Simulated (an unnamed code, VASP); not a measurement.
# Cr (Chromium) in two plane-wave programs

Aim: how closely do two programs agree when they are given the same cell, functional and k mesh? The cell comes out of the VASP series on this material, whose earlier steps may have relaxed, scaled or displaced it; both programs get it as it stands.

Calculated with the unnamed code; plane waves, with VASP 6.6.1 beside it; relaxation of cell and atoms at PBEsol.

## Step 1: The starting structure

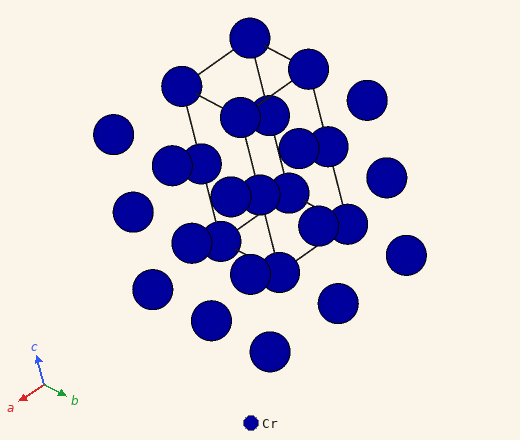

The cell as given, from a free direction (chromium blue). 2×2×1 cells are drawn. Some periodic images of atoms are drawn too.

Structure file:

```cif
data_structure
_symmetry_space_group_name_H-M 'P 1'
_symmetry_Int_Tables_number 1
_cell_length_a 2.4341
_cell_length_b 2.4341
_cell_length_c 4.8692
_cell_angle_alpha 109.470
_cell_angle_beta 109.470
_cell_angle_gamma 109.465
_cell_volume 22.21
loop_
_atom_site_label
_atom_site_type_symbol
_atom_site_fract_x
_atom_site_fract_y
_atom_site_fract_z
_atom_site_occupancy
Cr1 Cr 0.00000 0.00000 0.00000 1
Cr2 Cr 0.00000 0.00000 0.50000 1
```

## Step 2: VASP: relaxation of cell and atoms, PBEsol

The relaxed volume is the usual yardstick between codes: its relative difference is about their pressure difference at one cell divided by the bulk modulus.

Lines of VASP's logs that name or quote its potential files are left out.

Input file INCAR:

```
SYSTEM = Cr
PREC = Accurate
ENCUT = 450
EDIFF = 1E-06
NELM = 100
ISMEAR = 1
SIGMA = 0.15
LREAL = .FALSE.
ALGO = Normal
GGA = PS
NBANDS = 19
ISPIN = 2
MAGMOM = 3 -3
LMAXMIX = 4
LORBIT = 11
LWAVE = .FALSE.
LCHARG = .FALSE.
KPAR = 4
IBRION = 2
NSW = 50
ISIF = 3
EDIFFG = -0.006
```

Input file POSCAR:

```
Cr
1.0
   -1.4052883704      1.4052883704      1.4054373686
    1.4052883704     -1.4052883704      1.4054373686
    2.8114050756      2.8114050756     -2.8108747372
Cr
2
Direct
    0.0000000000      0.0000000000      0.0000000000
    0.0000000000      0.0000000000      0.5000000000
```

Input file KPOINTS:

```
Automatic mesh
0
Gamma
22 22 22
0 0 0
```

The projector-augmented-wave data sets are Cr_pv (PBE family, release 64).

The run is started by

```console
$ mpirun -np 4 vasp_std
```

Numbers of over 12 decimals in the logs are rounded to 6 here.

Output:

```text
[banner, memory and clock lines left out]
running    4 mpi-ranks, on    1 nodes
 distrk:  each k-point on    1 cores,    4 groups
 distr:  one band on    1 cores,    1 groups

 POSCAR found type information on POSCAR Cr
 POSCAR found :  1 types and       2 ions
|                                                                             |
|               ----> ADVICE to this user running VASP <----                  |
|                                                                             |
|     You enforced a specific xc type in the INCAR file but a different       |
|     [... a line on the potential file left out ...]
|     I HOPE YOU KNOW WHAT YOU ARE DOING!                                     |
|                                                                             |

 LDA part: xc-table for (Slater+PW92), standard interpolation
 POSCAR, INCAR and KPOINTS ok, starting setup
 FFT: planning ... GRIDC
 FFT: planning ... GRID_SOFT
 FFT: planning ... GRID
 WAVECAR not read
 entering main loop
       N       E                     dE             d eps       ncg     rms          rms(c)
DAV:   1     0.222104935599E+03    0.22210E+03   -0.12782E+04121723   0.142E+03
DAV:   2    -0.146227048638E+02   -0.23673E+03   -0.23144E+03122931   0.418E+02
DAV:   3    -0.220473009770E+02   -0.74246E+01   -0.73372E+01130622   0.894E+01
DAV:   4    -0.221561412833E+02   -0.10884E+00   -0.10857E+00162667   0.989E+00
DAV:   5    -0.221580334672E+02   -0.18922E-02   -0.18838E-02133799   0.124E+00    0.256E+01
DAV:   6    -0.201455771778E+02    0.20125E+01   -0.16602E+01123582   0.449E+01    0.847E+00
DAV:   7    -0.204565510552E+02   -0.31097E+00   -0.10686E+00125214   0.768E+00    0.530E+00
DAV:   8    -0.204752916171E+02   -0.18741E-01   -0.66140E-02154653   0.267E+00    0.163E+00
DAV:   9    -0.204769075292E+02   -0.16159E-02   -0.15748E-01148248   0.386E+00    0.483E-01
DAV:  10    -0.204780552192E+02   -0.11477E-02   -0.12933E-02127433   0.769E-01    0.134E-01
DAV:  11    -0.204781292379E+02   -0.74019E-04   -0.40933E-04155326   0.224E-01    0.668E-02
DAV:  12    -0.204781590421E+02   -0.29804E-04   -0.20467E-04156757   0.155E-01    0.228E-02
DAV:  13    -0.204781608162E+02   -0.17742E-05   -0.18343E-05139873   0.358E-02    0.694E-03
DAV:  14    -0.204781603622E+02    0.45407E-06   -0.13426E-06 75435   0.101E-02
   1 F= -.20478160E+02 E0= -.20477771E+02  d E =-.204782E+02  mag=     0.0000
 curvature:   0.00 expect dE= 0.000E+00 dE for cont linesearch  0.000E+00
 trial: gam= 0.00000 g(F)=  0.588E-59 g(S)=  0.194E-03 ort = 0.000E+00 (trialstep = 0.100E+01)
 search vector abs. value=  0.194E-03
 bond charge predicted
       N       E                     dE             d eps       ncg     rms          rms(c)
DAV:   1    -0.204833474908E+02   -0.51867E-02   -0.10512E-01121494   0.433E+00    0.640E-01
DAV:   2    -0.204782147083E+02    0.51328E-02   -0.25889E-02121893   0.176E+00    0.113E-01
DAV:   3    -0.204781117377E+02    0.10297E-03   -0.23640E-04128527   0.188E-01    0.626E-02
DAV:   4    -0.204780648536E+02    0.46884E-04   -0.56665E-05128351   0.802E-02    0.173E-02
DAV:   5    -0.204780646485E+02    0.20515E-06   -0.17928E-06109521   0.135E-02
   2 F= -.20478065E+02 E0= -.20477674E+02  d E =0.957137E-04  mag=     0.0000
 trial-energy change:    0.000096  1 .order    0.000046   -0.000194    0.000286
 step:   0.2791(harm=  0.4041)  dis= 0.00000  next Energy=   -20.478186 (dE=-0.260E-04)
 bond charge predicted
       N       E                     dE             d eps       ncg     rms          rms(c)
DAV:   1    -0.204809676088E+02   -0.29028E-02   -0.55228E-02121695   0.315E+00    0.459E-01
DAV:   2    -0.204782678543E+02    0.26998E-02   -0.13655E-02121620   0.128E+00    0.795E-02
DAV:   3    -0.204782128946E+02    0.54960E-04   -0.12484E-04128667   0.137E-01    0.436E-02
DAV:   4    -0.204781889872E+02    0.23907E-04   -0.27932E-05128602   0.564E-02    0.132E-02
DAV:   5    -0.204781894774E+02   -0.49013E-06   -0.79868E-07 86105   0.908E-03
   3 F= -.20478189E+02 E0= -.20477799E+02  d E =-.291152E-04  mag=    -0.0000
 curvature:  -0.19 expect dE=-0.201E-05 dE for cont linesearch -0.190E-05
 trial: gam= 0.00000 g(F)=  0.144E-59 g(S)=  0.104E-04 ort =-0.437E-04 (trialstep = 0.856E+00)
 search vector abs. value=  0.104E-04
 reached required accuracy - stopping structural energy minimisation
```

Parts of OUTCAR (step 2):

```text
ion  position               nearest neighbor table
   1  0.000  0.000  0.000-   2 2.43   2 2.43   2 2.43   2 2.43   2 2.81   2 2.81   2 2.81   2 2.81

  LATTYP: Found a base centered orthorhombic cell.
 ALAT       =     2.8108747372
 B/A-ratio  =     1.4140636338
 C/A-ratio  =     1.4144803874

 Subroutine GETGRP returns: Found  8 space group operations
 (whereof  8 operations were pure point group operations)

The static configuration has the point symmetry D_2h.

 Found   1596 irreducible k-points:

   k-points           NKPTS =   1596   k-points in BZ     NKDIM =   1596   number of bands    NBANDS=     19

   dimension x,y,z NGX =    18 NGY =   18 NGZ =   36
   dimension x,y,z NGXF=    36 NGYF=   36 NGZF=   72

   ENCUT  =  450.0 eV  33.07 Ry    5.75 a.u.   4.21  4.21  8.42*2*pi/ulx,y,z

   NELECT =      24.0000    total number of electrons

 k-points in reciprocal lattice and weights: Automatic mesh
   0.00000000  0.00000000  0.00000000       0.000
   0.04545455  0.00000000 -0.00000000       0.001
   0.09090909  0.00000000 -0.00000000       0.001
   0.13636364  0.00000000 -0.00000000       0.001
   0.18181818  0.00000000  0.00000000       0.001
   0.22727273  0.00000000 -0.00000000       0.001
   0.27272727  0.00000000 -0.00000000       0.001
   0.31818182  0.00000000 -0.00000000       0.001
   0.36363636  0.00000000 -0.00000000       0.001
[...]
-0.45454545  0.45454545  0.50000000       0.000
   0.50000000  0.50000000  0.50000000       0.000

 average (electrostatic) potential at core
       1 -65.1131       2 -65.1131

 E-fermi :  11.4215

 spin component 1
 k-point     1 :       0.0000    0.0000    0.0000
  band No.  band energies     occupation
    ...
      8       6.7481      1.00000
      9       8.8059      1.00000
     10      10.4492      1.00000
     11      10.4503      1.00000
     12      10.4520      1.00000
     13      12.5739     -0.00000
     14      12.5745     -0.00000
     15      12.6000     -0.00000
     16      12.6195     -0.00000
     17      12.9430     -0.00000
    ...

 k-point     2 :       0.0455    0.0000   -0.0000
  band No.  band energies     occupation
    ...
      8       6.8067      1.00000
      9       8.8247      1.00000
     10      10.4125      1.00000
     11      10.4448      1.00000
     12      10.5159      1.00000
     13      12.1201     -0.00000
     14      12.5305     -0.00000
     15      12.5766     -0.00000
     16      12.5923     -0.00000
     17      13.1791     -0.00000
    ...

 k-point     3 :       0.0909    0.0000   -0.0000
  band No.  band energies     occupation
    ...
      9       8.8744      1.00000
     10      10.3031      1.00000
     11      10.4197      1.00000
     12      10.7097      1.00000
     13      11.4095      0.56713
     14      12.4192     -0.00000
     15      12.5506     -0.00000
     16      12.5851     -0.00000
     17      13.2583     -0.00000
     18      15.1076      0.00000
    ...

 k-point     4 :       0.1364    0.0000   -0.0000
  band No.  band energies     occupation
    ...
      9       8.9334      1.00000
     10      10.1344      1.00000
     11      10.3571      1.00000
     12      10.7082      1.00000
     13      11.0231      1.00056
     14      12.2933     -0.00000
     15      12.4886     -0.00000
     16      12.6018     -0.00000
     17      13.2163     -0.00000
     18      15.5923      0.00000
    ...

 k-point     5 :       0.1818    0.0000    0.0000
  band No.  band energies     occupation
    ...
      8       7.5861      1.00000
      9       8.9575      1.00000
     10       9.9243      1.00000
     11      10.1118      1.00000
     12      10.2497      1.00000
     13      11.4415      0.38825
     14      12.2141     -0.00000
     15      12.4226     -0.00000
     16      12.6291     -0.00000
     17      13.1524     -0.00000
    ...

 k-point     6 :       0.2273    0.0000   -0.0000
  band No.  band energies     occupation
    ...
      8       7.8853      1.00000
      9       8.8982      1.00000
     10       9.6930      1.00000
     11       9.7609      1.00000
     12      10.1401      1.00000
     13      11.9426     -0.00001
     14      12.2130     -0.00000
     15      12.3785     -0.00000
     16      12.6687     -0.00000
     17      13.1122     -0.00000
    ...

  Total        0.0118566      0.0118566      0.0116987      0.0025195      0.0000000      0.0000000
  in kB        0.8561767      0.8561767      0.8447748      0.1819361      0.0000000      0.0000000
  external PRESSURE =       0.8523760 kB  Pullay stress =       0.0000000 kB

  energy-cutoff  :      450.00
  volume of cell :       22.19
      direct lattice vectors                 reciprocal lattice vectors
    -1.404766291  1.404766291  1.404945534    -0.000061235  0.355869857  0.355885682
     1.404766291 -1.404766291  1.404945534     0.355869857 -0.000061235  0.355885682
     2.810499623  2.810499623 -2.809891069     0.177904311  0.177904311  0.000000000

 POSITION                                       TOTAL-FORCE (eV/Angst)
 -----------------------------------------------------------------------------------
     -0.00000      0.00000      0.00000        -0.000000      0.000000      0.000000
      1.40525      1.40525     -1.40495         0.000000     -0.000000     -0.000000
 -----------------------------------------------------------------------------------
    total drift:                                0.000000      0.000000     -0.000000

  FREE ENERGIE OF THE ION-ELECTRON SYSTEM (eV)
  ---------------------------------------------------
  free  energy   TOTEN  =       -20.4781894774 eV

  energy  without entropy=      -20.4770192172  energy(sigma->0) =      -20.47779939

 reached required accuracy - stopping structural energy minimisation

 total charge
# of ion       s       p       d       tot
------------------------------------------
    1        0.445   6.436   4.265  11.146
    2        0.445   6.436   4.265  11.146
--------------------------------------------------
tot          0.890  12.873   8.530  22.293

 magnetization (x)
# of ion       s       p       d       tot
------------------------------------------
    1       -0.000  -0.000   0.000  -0.000
    2        0.000   0.000  -0.000   0.000
--------------------------------------------------
tot          0.000   0.000   0.000   0.000

[... 1 further part left out ...]
```

CONTCAR:

```
Cr
   1.00000000000000
    -1.4047662905614338    1.4047662905614338    1.4049455343134758
     1.4047662905614338   -1.4047662905614338    1.4049455343134758
     2.8104996229166317    2.8104996229166317   -2.8098910686269516
  Cr
     2
Direct
     0.0000000000000000    0.0000000000000000    0.0000000000000000
     0.0000000000000000    0.0000000000000000    0.5000000000000000
```

(Part 1 of 2 ends here.)

[Lines on the potential files, build, host, timing and source positions are cut from VASP's logs without a mark.]

[Logs are printed without paths, hosts, clocks, repeated set-up lines and the standing remarks that a program may print on its own settings, such as how far it seeks lower states.]

[Hosts, paths, dates, database ids (printed as entryN), source tags and the programs' standing remarks are cut or masked in the printed files.]
